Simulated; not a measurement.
# Magnetic order in a calculation of EuBrO

EuBrO, tetragonal, space group P4/nmm (No. 129). Collinear spins, PBEsol+U. Red arrows stand for moments up, blue ones for moments down; the arrows' direction in space is only a way to draw them. Other atoms are drawn small. Thin lines mark a cell that repeats in the calculation.

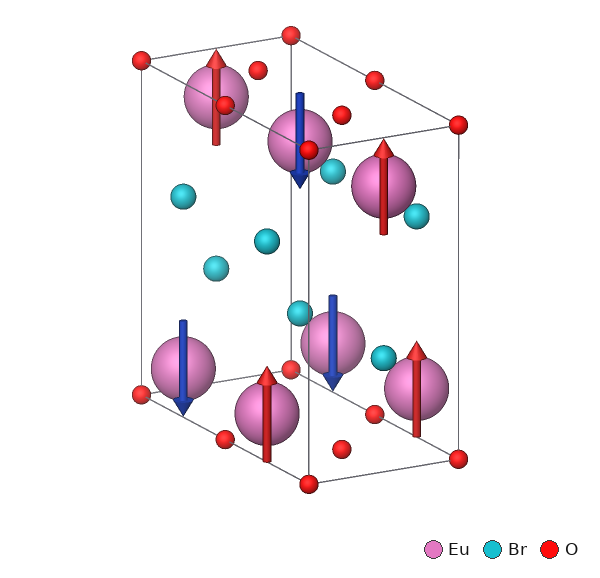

The Eu atoms carry 5.86 μB each, as the program attributes them to the atoms. Counted once each, as many moments point up as down, so the order is antiferromagnetic; the picture shows some atoms more than once. Seen from any one Eu atom, of the 4 Eu at 3.62 Å, 2 are parallel and 2 antiparallel; of the 4 Eu at 3.92 Å, 2 are parallel and 2 antiparallel; all four Eu at 5.55 Å are antiparallel. Whether this order is the lowest in energy takes runs of other orders to tell.

Cost of the run (SCF, PBEsol+U, spin-polarised, EuBrO, 12 atoms, k-mesh 6×3×4, cutoff 420 eV): 38 s of wall time on 4 threads of Arm Neoverse V2, shared host.
